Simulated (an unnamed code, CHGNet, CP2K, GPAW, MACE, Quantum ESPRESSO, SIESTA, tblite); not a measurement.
# How far do other methods lie from plane waves? LaSb (Fm-3m) (64 atoms)

Aim: forces, pressure of LaSb (Fm-3m) (64 atoms) at one geometry, from other programs and methods, against plane-wave PBE.

Results are calculated, not measured.

## (1) The cell

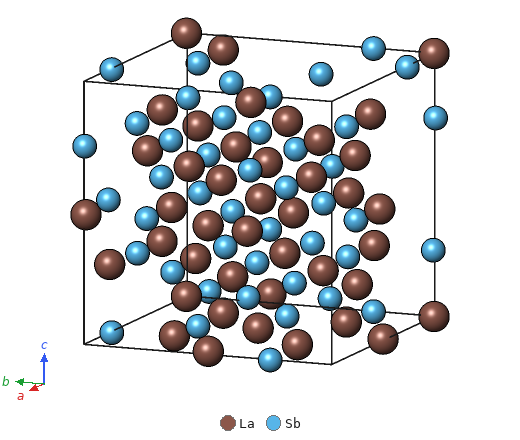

The cell (lanthanum brown, antimony blue). Some periodic images of atoms are drawn too.

The cell holds 64 atoms (32 La and 32 Sb), with edges of 12.98, 12.98 and 12.98 Å. Recipe: LaSb, space group Fm-3m, structure from the Crystallography Open Database, 2 x 2 x 2 conventional cells; every coordinate displaced by a Gaussian of 0.06 Å. Then every atom was moved at random, 0.05 Å r.m.s. a Cartesian component. The density is 6.33 g/cm³.

## (2) The reference input

Quantum ESPRESSO 7.5: Kohn-Sham DFT, PBE, SSSP efficiency 1.3.0 pseudopotentials, plane waves. Its input, pw.in:

```
&control
  calculation = 'scf'
  pseudo_dir = './pseudo'
  outdir = './tmp'
  disk_io = 'none'
  tprnfor = .true.
  tstress = .true.
/
&system
  ibrav = 0
  nat = 64
  ntyp = 2
  ecutwfc = 60
  ecutrho = 480
  nosym = .true.
  occupations = 'smearing'
  smearing = 'fd'
  degauss = 0.003675
/
&electrons
  conv_thr = 3.2e-07
  electron_maxstep = 100
  mixing_beta = 0.2
  mixing_mode = 'local-TF'
  diagonalization = 'david'
/
ATOMIC_SPECIES
La 138.905 La.upf
Sb 121.760 Sb.upf
CELL_PARAMETERS angstrom
12.98000 0.00000 0.00000
0.00000 12.98000 0.00000
0.00000 0.00000 12.98000
ATOMIC_POSITIONS crystal
La 0.00869 0.99973 0.00027
La 0.99906 0.24522 0.24937
La 0.25491 0.99556 0.25498
La 0.25802 0.25019 0.00599
[... 58 atom lines left out ...]
Sb 0.48433 0.50528 0.74858
Sb 0.75757 0.75031 0.75086
K_POINTS gamma
```

```console
$ OMP_NUM_THREADS=1 mpirun -np 4 pw.x -in pw.in > output.txt
```

Run time: 23 min. Hardware: 4 MPI ranks of Arm Neoverse V1, shared host; peak memory 15 GiB.

It converged with an r.m.s. force component of 0.45 eV/Å and a pressure of 2.3 GPa.

## (3) The other programs

- CHGNet: machine-learned potential, published weights.
- CP2K 2026.2: Gaussian basis with GTH pseudopotentials and a plane-wave density; labels give functional, basis (MOLOPT sets; SR short-range, UZH the newer set with its own potentials), grid cutoff/relative cutoff and solver (OT: orbital transformation; TRS4, TC2, SIGN: linear-scaling purification with its sparsity filter), or its built-in tight binding.
- GPAW 26.7.0: PAW with atomic orbitals (LCAO), plane waves or a real-space grid of spacing h.
- MACE: machine-learned potential, published weights.
- SIESTA 5.4.2: numerical atomic orbitals, whose automatically made sets are far from complete, with PseudoDojo norm-conserving potentials that we converted to its format (checked against plane waves on the same files for H, C, O, Si, Ge and Ca alone); labels give functional, basis size, energy shift and mesh cutoff.
- tblite 0.8.0: extended tight binding, driven from Python.

All use the same cell and atoms, and the electronic-structure runs the same k-mesh.

## (4) Side by side

Differences are against the reference: forces as r.m.s. over components, share as that over the reference's r.m.s. force, slope as the fitted ratio of a run's forces to the reference's.

| run | Δ force, r.m.s. (meV/Å) | share (%) | slope | Δ pressure (GPa) | cores | CPU time | memory (GiB) |
| --- | --- | --- | --- | --- | --- | --- | --- |
| reference | - | - | - | - | 4 | 1.6 h | 15 |
| CHGNet 0.3.0 potential | 226 | 50.8 | 0.508 | -1.12 | 1 | - | - |
| CHGNet r2SCAN potential | 271 | 61.0 | 0.408 | -0.172 | 1 | - | - |
| CP2K PBE+D3, DZVP-MOLOPT-SR, 600/60 Ry, diagonalisation | 27.0 | 6.07 | 1.010 | -0.810 | 2 | - | - |
| CP2K PBE, DZVP-MOLOPT (SR for La, Sb), 600/60 Ry, diagonalisation | 23.3 | 5.25 | 1.019 | 0.440 | 4 | - | - |
| CP2K PBE, DZVP-MOLOPT-SR, 300/60 Ry, diagonalisation (coarse) | 23.3 | 5.25 | 1.019 | 0.440 | 2 | - | - |
| CP2K PBE, DZVP-MOLOPT-SR, 420/60 Ry, diagonalisation (coarse) | 23.3 | 5.25 | 1.019 | 0.440 | 2 | - | - |
| CP2K PBE, DZVP-MOLOPT-SR, 600/20 Ry, diagonalisation (coarse) | 46.2 | 10.4 | 0.997 | 0.451 | 2 | - | - |
| CP2K PBE, DZVP-MOLOPT-SR, 600/60 Ry, diagonalisation | 23.3 | 5.25 | 1.019 | 0.440 | 2 | - | - |
| CP2K PBE, TZVP-MOLOPT (SR for La, Sb), 600/60 Ry, diagonalisation | 22.5 | 5.06 | 1.016 | 0.464 | 4 | - | - |
| CP2K PBEsol, PBE potentials, DZVP-MOLOPT-SR, 600/60 Ry, diagonalisation | 31.6 | 7.11 | 0.994 | -1.20 | 2 | - | - |
| GPAW PBE, plane waves 550 eV | 3.53 | 0.793 | 0.993 | -0.141 | 4 | - | - |
| MACE MPA-0 medium potential | 120 | 27.0 | 1.123 | 0.0157 | 1 | - | - |
| SIESTA PBE, DZ, shift 0.01 Ry, mesh 300 Ry (coarse) | 231 | 52.0 | 0.636 | -2.09 | 1 | - | - |
| SIESTA PBE, DZP, shift 0.01 Ry, mesh 200 Ry | 46.5 | 10.5 | 1.006 | 0.477 | 2 | - | - |
| SIESTA PBE, DZP, shift 0.01 Ry, mesh 300 Ry | 46.5 | 10.5 | 1.006 | 0.447 | 2 | - | - |
| tblite GFN1-xTB | 438 | 98.4 | 0.061 | -17.7 | 1 | - | - |

Rows marked coarse were listed beforehand as settings not expected to be converged; some can still land near the reference.

Runs without a result: CP2K GFN1-xTB, diagonalisation (not converged); GPAW PBE, LCAO dzp, h 0.2 Å (cut off at its time limit); SIESTA PBE, SZ, shift 0.01 Ry, mesh 300 Ry (cut off at its time limit); SIESTA PBE, DZP, shift 0.002 Ry, mesh 300 Ry (cut off at its time limit); GPAW PBE, LCAO sz(dzp), h 0.2 Å (stopped at the start); GPAW PBE, LCAO szp(dzp), h 0.2 Å (stopped at the start).

CPU time is summed over cores on shared hosts, so it is rough.

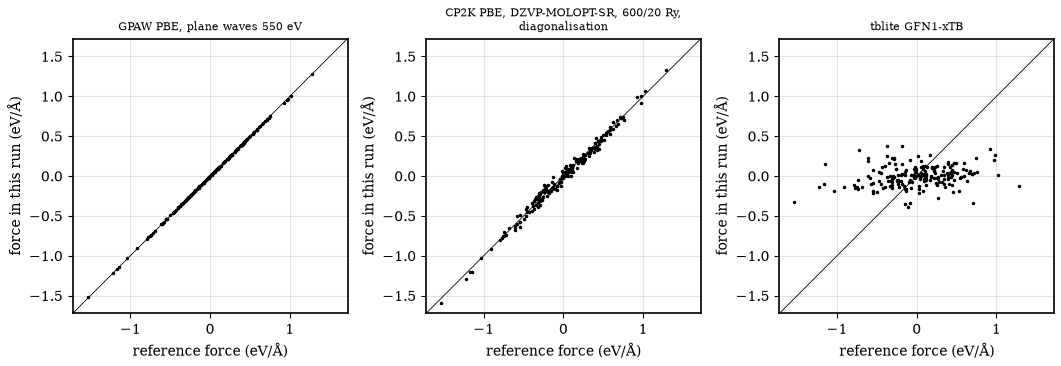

Force components against those of the reference; the line marks equality.

## (5) What came out

Forces lie from 0.79 % (GPAW PBE, plane waves 550 eV) to 98 % (tblite GFN1-xTB) of the reference's r.m.s. force of 0.45 eV/Å away from it. Other PBE runs on plane waves or a grid: GPAW PBE, plane waves 550 eV 0.79 % of the r.m.s. force; the reference has errors of its own, so differences under a few per cent don't tell which side is nearer the exact PBE result. The PBE runs in local orbitals, coarse settings apart, differ by 5.1 % (CP2K PBE, TZVP-MOLOPT (SR for La, Sb), 600/60 Ry, diagonalisation) to 10 % (SIESTA PBE, DZP, shift 0.01 Ry, mesh 300 Ry); basis, grid and potentials can all enter. Tight binding differs by 98 % (tblite GFN1-xTB); it is another model, with fitted parameters of its own, and the xTB methods hold dispersion.

Machine-learned potentials differ by 27 % (MACE MPA-0 medium potential) to 61 % (CHGNet r2SCAN potential); they were trained on other programs' data, some at another functional. Among those trained on PBE data the slope goes as low as 0.51. Rows with another functional or a dispersion term differ by 6.1 % (CP2K PBE+D3, DZVP-MOLOPT-SR, 600/60 Ry, diagonalisation) to 7.1 % (CP2K PBEsol, PBE potentials, DZVP-MOLOPT-SR, 600/60 Ry, diagonalisation), which mixes the change of model with differences of basis and potentials, some of them made for another functional. Runs with settings chosen to be coarse differ by 5.2 % (CP2K PBE, DZVP-MOLOPT-SR, 420/60 Ry, diagonalisation) to 52 % (SIESTA PBE, DZ, shift 0.01 Ry, mesh 300 Ry), their programs' other errors included. From CP2K PBE, DZVP-MOLOPT-SR, 300/60 Ry, diagonalisation to the finer CP2K PBE, DZVP-MOLOPT-SR, 600/60 Ry, diagonalisation the share goes from 5.25 to 5.25 %, so the grid isn't what parts these runs from the reference. From SIESTA PBE, DZP, shift 0.01 Ry, mesh 200 Ry to the finer SIESTA PBE, DZP, shift 0.01 Ry, mesh 300 Ry the share goes from 10.5 to 10.5 %, so the grid isn't what parts these runs from the reference. Pressures at PBE, coarse settings apart, lie -0.14 to +0.48 GPa from the reference's.

Caveats: Periodic xTB results under one method name differ between programs and library versions. The potentials hold different valence shells: 832 electrons in the reference, 512 in CP2K with TZVP-MOLOPT; this bears on differences. The reference's pressure holds the uncorrected Pulay stress of its 60 Ry basis, so small pressure differences may be the reference's own error. Machine-learned potentials mimic data converged in k, so the reference's own k-point error enters their differences. The electronic-structure runs sample only Γ, in a cell whose shortest periodic width is 13 Å. Spin–orbit coupling is left out, which matters for the levels of the heavy elements. The reference's pressure of 2.3 GPa reflects the volume that the recipe set, positions that aren't this level's minimum and the coarse k-sampling. Where levels are smeared, the DFT runs use Fermi–Dirac occupations at 580 K (0.05 eV), and energies are free energies. The atoms were displaced at random, and shares hang on the size of the forces that this gives. The reference's cutoffs and mesh weren't converged further here.

[Logs are printed without paths, hosts, clocks, repeated set-up lines and the standing remarks that a program may print on its own settings, such as how far it seeks lower states.]

[Hosts, paths, dates, database ids (printed as entryN), source tags and the programs' standing remarks are cut or masked in the printed files.]

[Cells were taken only where this reference lay near another plane-wave run.]
